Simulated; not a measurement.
# λ, α²F and ρ(T) of GePt (Pnma)

Aim: how strongly do electrons couple to phonons in GePt (Pnma), and what resistivity does that give?

Program: an electronic-structure code. Level of theory: DFT PBE, scalar-relativistic, plane waves, PAW; PAW set soft_1. Results are calculated unless marked as measured.

The experiments to compare with:

For PtGe (polycrystalline, solid-state reaction), “Strong Electron-Phonon Coupling Superconductivity Induced by a Low-lying Phonon in IrGe” (2018, arxiv:1803.07238) gives, by low-temperature specific heat fit below 6 K: Sommerfeld coefficient γ (normal-state electronic coefficient, per mol formula unit) 1.39 mJ/(mol K²).

Most raw output is cut from this account.

**1. The starting structure**

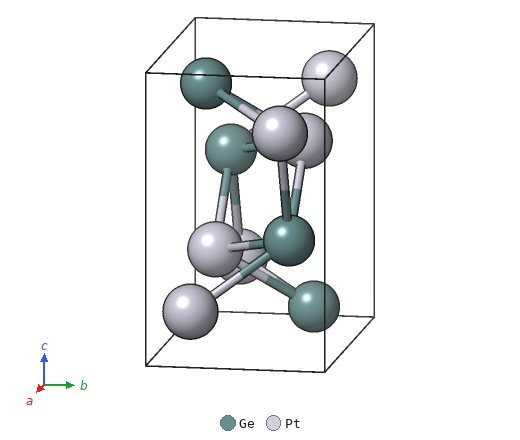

The cell as given, slightly off an axis (germanium teal, platinum light grey). Some periodic images of atoms are drawn too.

**2. Rough relaxation**

Large forces or a large pressure at the start call for a first relaxation with loose thresholds.

input.yaml reads:

```yaml
crystal:
  lattice:
    - [5.719, 0.0, 0.0]
    - [0.0, 3.697, 0.0]
    - [0.0, 0.0, 6.084]
  atoms:
    - { symbol: Ge, position: [0.185, 0.25, 0.59] }
    - { symbol: Ge, position: [0.315, 0.75, 0.09] }
    - { symbol: Ge, position: [0.685, 0.25, 0.91] }
    - { symbol: Ge, position: [0.815, 0.75, 0.41] }
    - { symbol: Pt, position: [0.9995, 0.25, 0.1908] }
    - { symbol: Pt, position: [0.5005, 0.75, 0.6908] }
    - { symbol: Pt, position: [0.4995, 0.25, 0.3092] }
    - { symbol: Pt, position: [0.0005, 0.75, 0.8092] }
kpoints:
  mp_grid: { grid: [4, 6, 4] }
hamiltonian:
  xc: pbe
  pseudopotentials: { kind: paw, paw: { folder: soft_1 } }
scf:
  occupations: { method: gaussian, width: 0.1 }
output:
  forces: true
  stress: true
  eigenvalues: true
relax:
  adjacent_minimum: "off"
  f_tol: 0.05
  max_steps: 80
  cell: { stress_tol: 0.5 }
```

The run is started by

```
dft run input.yaml --threads 16 --pin off --max-ram 92160MiB --backend cuda --events-out ev --progress --plain --runs-dir out --max-vram 78GiB
```

It took 3.9 s on 1 × NVIDIA GB200 with 16 threads of Arm Neoverse V2, shared host; peak memory 1.2 GiB; 20 s of CPU time.

Relaxation path:

| step | energy less that of the first step (eV) | largest force component (eV/Å) | pressure (GPa) | volume (Å³) |
| --- | --- | --- | --- | --- |
| 1 | 0.0000 | 0.1016 | 8.30 | 128.63 |
| 2 | -0.0747 | 0.0509 | -4.46 | 139.75 |
| 3 | -0.1500 | 0.0197 | -0.50 | 135.47 |
| 4 | -0.1517 | 0.0152 | 0.09 | 134.84 |
| 5 | -0.1546 | 0.0153 | 0.08 | 134.84 |

The log counts 1 steps on a newly chosen plane-wave basis, not all of them marked here; energy and pressure can jump at such steps.

Forces are held to the 8 operations that the run works with; a distortion that breaks them can't arise in this run.

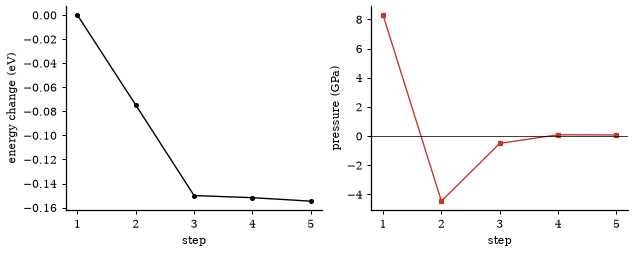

Energy and pressure along the relaxation.

```
conventional cell, symmetrised  before  after  change
                         a (Å)   5.719  5.830  +1.9 %
                         b (Å)   3.697  3.744  +1.3 %
                         c (Å)   6.084  6.177  +1.5 %
              volume (Å³/atom)   16.08  16.86  +4.8 %
```

The atoms that moved most (Å, as changes of fractional coordinates times the final cell):

```csv
atom,dx,dy,dz,length
Ge2,-0.005,0.000,-0.013,0.014
Ge3,0.005,0.000,0.013,0.014
Ge4,-0.005,0.000,0.013,0.014
Ge1,0.005,0.000,-0.013,0.014
Pt7,-0.010,0.000,-0.009,0.013
Pt6,0.010,0.000,0.009,0.013
Pt8,0.010,0.000,-0.009,0.013
Pt5,-0.010,0.000,0.009,0.013
```

The relaxed structure:

```cif
data_structure
_symmetry_space_group_name_H-M 'P 1'
_symmetry_Int_Tables_number 1
_cell_length_a 5.8302
_cell_length_b 3.7444
_cell_length_c 6.1766
_cell_angle_alpha 90.000
_cell_angle_beta 90.000
_cell_angle_gamma 90.000
_cell_volume 134.84
loop_
_atom_site_label
_atom_site_type_symbol
_atom_site_fract_x
_atom_site_fract_y
_atom_site_fract_z
_atom_site_occupancy
Ge1 Ge 0.18580 0.25000 0.58792 1
Ge2 Ge 0.31420 0.75000 0.08792 1
Ge3 Ge 0.68580 0.25000 0.91208 1
Ge4 Ge 0.81420 0.75000 0.41208 1
Pt5 Pt 0.99787 0.25000 0.19220 1
Pt6 Pt 0.50213 0.75000 0.69220 1
Pt7 Pt 0.49787 0.25000 0.30780 1
Pt8 Pt 0.00213 0.75000 0.80780 1
```

This step gave:

| Item | Value |
| --- | --- |
| pressure | 0.08061 GPa |
| volume per atom | 16.86 Å³/atom |
| metallic on mesh | yes |
| gap on the k-mesh | 0 eV |

The largest force is now 0.015 eV/Å and the largest stress component 0.13 GPa.

**3. Relaxation**

Lattice constant and positions set the bands and the force constants, so the cell is relaxed first.

input.yaml reads:

```yaml
crystal:
  lattice:
    - [5.8302127945, 0.0, 0.0]
    - [0.0, 3.7444242229, 0.0]
    - [0.0, 0.0, 6.176630679]
  atoms:
    - { symbol: Ge, position: [0.185800514, 0.25, 0.5879199277] }
    - { symbol: Ge, position: [0.314199486, 0.75, 0.0879199277] }
    - { symbol: Ge, position: [0.685800514, 0.25, 0.9120800723] }
    - { symbol: Ge, position: [0.814199486, 0.75, 0.4120800723] }
    - { symbol: Pt, position: [0.9978672101, 0.25, 0.1922048343] }
    - { symbol: Pt, position: [0.5021327899, 0.75, 0.6922048343] }
    - { symbol: Pt, position: [0.4978672101, 0.25, 0.3077951657] }
    - { symbol: Pt, position: [0.0021327899, 0.75, 0.8077951657] }
kpoints:
  mp_grid: { grid: [4, 8, 4] }
hamiltonian:
  xc: pbe
  pseudopotentials: { kind: paw, paw: { folder: soft_1 } }
scf:
  occupations: { method: gaussian, width: 0.1 }
output:
  forces: true
  stress: true
  eigenvalues: true
relax:
  adjacent_minimum: "off"
  f_tol: 0.005
  max_steps: 80
  cell: { stress_tol: 0.05 }
```

Wall time 4.1 s (1 × NVIDIA GB200 with 16 threads); peak memory 1.2 GiB; 24 s of CPU time.

Relaxation path:

```csv
step,energy less that of the first step (eV),largest force component (eV/Å),pressure (GPa),volume (Å³)
1,0.0000,0.0285,0.07,134.84
2,-0.0007,0.0163,-0.10,135.11
3,-0.0009,0.0022,0.03,134.96
4,-0.0009,0.0019,0.00,134.99
5,-0.0010,0.0019,0.00,134.99
```

The log counts 1 steps on a newly chosen plane-wave basis, not all of them marked here; energy and pressure can jump at such steps.

```
conventional cell, symmetrised  before  after  change
                         a (Å)   5.830  5.818  -0.2 %
                         b (Å)   3.744  3.759  +0.4 %
                         c (Å)   6.177  6.172  -0.1 %
              volume (Å³/atom)   16.86  16.87  +0.1 %
```

Numbers from this step:

```yaml
pressure: 5.47e-4 GPa
volume_per_atom: 16.87 Å³/atom
```

The largest force is now 0.0019 eV/Å and the largest stress component 0.013 GPa.

**4. Relaxing tightly for phonons**

Residual forces and stress shift phonon frequencies, so the cell is relaxed again, with tight thresholds and the mesh and smearing of this input.

input.yaml reads:

```yaml
crystal:
  lattice:
    - [5.818247821, 0.0, 0.0]
    - [0.0, 3.7590262151, 0.0]
    - [0.0, 0.0, 6.1720570825]
  atoms:
    - { symbol: Ge, position: [0.1866438892, 0.25, 0.5888249373] }
    - { symbol: Ge, position: [0.3133561108, 0.75, 0.0888249373] }
    - { symbol: Ge, position: [0.6866438892, 0.25, 0.9111750627] }
    - { symbol: Ge, position: [0.8133561108, 0.75, 0.4111750627] }
    - { symbol: Pt, position: [0.9976311791, 0.25, 0.1926281701] }
    - { symbol: Pt, position: [0.5023688209, 0.75, 0.6926281701] }
    - { symbol: Pt, position: [0.4976311791, 0.25, 0.3073718299] }
    - { symbol: Pt, position: [0.0023688209, 0.75, 0.8073718299] }
kpoints:
  mp_grid: { grid: [5, 8, 5] }
hamiltonian:
  xc: pbe
  pseudopotentials: { kind: paw, paw: { folder: soft_1 } }
scf:
  occupations: { method: methfessel_paxton, width: 0.2 }
output:
  forces: true
  stress: true
  eigenvalues: true
relax:
  adjacent_minimum: "off"
  f_tol: 0.001
  max_steps: 60
  cell: { stress_tol: 0.01 }
```

It took 3.9 s on 1 × NVIDIA GB200 with 16 threads; peak memory 1.2 GiB; 23 s of CPU time.

Relaxation path:

```csv
step,energy less that of the first step (eV),largest force component (eV/Å),pressure (GPa),volume (Å³)
1,0.0000,0.0277,0.01,134.99
2,-0.0004,0.0181,0.08,134.83
3,-0.0006,0.0010,-0.04,134.98
4,-0.0006,0.0006,0.00,134.95
5,-0.0006,0.0006,0.00,134.95
```

The log counts 1 steps on a newly chosen plane-wave basis, not all of them marked here; energy and pressure can jump at such steps.

| conventional cell, symmetrised | before | after | change |
| --- | --- | --- | --- |
| a (Å) | 5.818 | 5.811 | -0.1 % |
| b (Å) | 3.759 | 3.768 | +0.2 % |
| c (Å) | 6.172 | 6.163 | -0.1 % |
| volume (Å³/atom) | 16.87 | 16.87 | -0.0 % |

This step gave:

| Quantity | Value |
| --- | --- |
| pressure | 0.003393 GPa |

The largest force is now 6.4e-4 eV/Å and the largest stress component 0.0071 GPa, small enough for phonons.

**5. Coupling and resistivity: q 2×3×2, k 6×9×4, scattering 8×12×8**

Phonons, couplings and the Boltzmann equation in one run.

input.yaml reads:

```yaml
crystal:
  lattice:
    - [5.8106294146, 0.0, 0.0]
    - [0.0, 3.7683646212, 0.0]
    - [0.0, 0.0, 6.1629490459]
  atoms:
    - { symbol: Ge, position: [0.1862134098, 0.25, 0.5891374101] }
    - { symbol: Ge, position: [0.3137865902, 0.75, 0.0891374101] }
    - { symbol: Ge, position: [0.6862134098, 0.25, 0.9108625899] }
    - { symbol: Ge, position: [0.8137865902, 0.75, 0.4108625899] }
    - { symbol: Pt, position: [0.9979138969, 0.25, 0.1921197429] }
    - { symbol: Pt, position: [0.5020861031, 0.75, 0.6921197429] }
    - { symbol: Pt, position: [0.4979138969, 0.25, 0.3078802571] }
    - { symbol: Pt, position: [0.0020861031, 0.75, 0.8078802571] }
kpoints:
  mp_grid: { grid: [6, 9, 4] }
hamiltonian:
  xc: pbe
  pseudopotentials: { kind: paw, paw: { folder: soft_1 } }
scf:
  occupations: { method: methfessel_paxton, width: 0.2 }
output:
  eigenvalues: true
phonons:
  method: dfpt
  qmesh: [2, 3, 2]
  temperatures: { t_max: 1000, t_step: 50 }
  qpath:
    path:
      - [[0.0, 0.0, 0.0], [0.5, 0.0, 0.0], [0.5, 0.5, 0.0], [0.0, 0.5, 0.0], [0.0, 0.0, 0.0], [0.0, 0.0, 0.5], [0.5, 0.0, 0.5], [0.5, 0.5, 0.5], [0.0, 0.5, 0.5], [0.0, 0.0, 0.5]]
      - [[0.5, 0.0, 0.0], [0.5, 0.0, 0.5]]
    npoints: 6
  electrical_resistivity:
    mesh: [8, 12, 8]
    temperatures: [20.0, 50.0, 80.0, 100.0, 150.0, 200.0, 273.0, 300.0, 400.0, 500.0, 600.0, 800.0]
  superconductivity: { mesh: [8, 12, 8] }
```

Wall time 2.3 min (1 × NVIDIA GB200 with 16 threads); peak memory 7.4 GiB; 17 min of CPU time.

Numbers from this step:

- zero point energy: 0.1958 eV/cell
- share of imaginary modes: 0
- highest frequency on the path or at a solved wavevector: 240.3 cm⁻¹
- Debye temperature (second moment): 269 K
- resistivity at 300 K: 25.58 μΩ cm, mean of the axes
- coupling constant λ: 0.3787
- density of states at the Fermi level: 1.075 states/eV a spin and cell
- log mean phonon energy ħω_log: 9.992 meV
- transport coupling constant λ_tr: 0.4616, 0.37, 0.3879 (xx, yy, zz)
- Drude plasma energy: 4.091, 4.834, 4.119 eV (xx, yy, zz)
- resistivity times mean free path: 19.16, 16.07, 20.12 × 10⁻¹⁶ Ω m² (xx, yy, zz)
- second-moment phonon energy ħω₂: 12.31 meV

Some points of the scattering mesh along the symmetry lines, up to three branches each (those of largest λ), at most 39 rows; the frequencies are those of the scattering step, which can differ from the solved and plainly interpolated ones; single rows converge slowly. Mode couplings:

```
 q1      q2   q3  branch  ħω (meV)     λ_q  half width (meV)
0.5     0.5    0       1      8.29  0.0559             0.013
0.5     0.5    0       2      8.29  0.0559             0.013
0.5     0.5    0       3      8.29  0.0559             0.013
0.5  0.0833  0.5       1      6.17  0.0496           0.00638
0.5  0.0833  0.5       2      6.17  0.0496           0.00638
0.5  0.0833  0.5       9     12.39  0.0315            0.0163
  0  0.4167  0.5       1      7.48  0.0163           0.00309
  0  0.4167  0.5       5     10.08  0.0221           0.00758
  0  0.4167  0.5       6     10.08  0.0221           0.00758
0.5       0  0.5       1      5.94  0.0473           0.00563
0.5       0  0.5       2      5.94  0.0473           0.00563
0.5       0  0.5       9     12.43  0.0378            0.0198
```

By its own test the run is not converged in the mesh. λ = 0.379 and 25.6 μΩ cm at 300 K. By the run's own test λ moves by 9 % between its two finest scattering meshes.

(Continued in part 2 of 2.)

[Logs are printed without paths, hosts, clocks, repeated set-up lines and the standing remarks that a program may print on its own settings, such as how far it seeks lower states.]

[Hosts, paths, dates, database ids (printed as entryN), source tags and the programs' standing remarks are cut or masked in the printed files.]
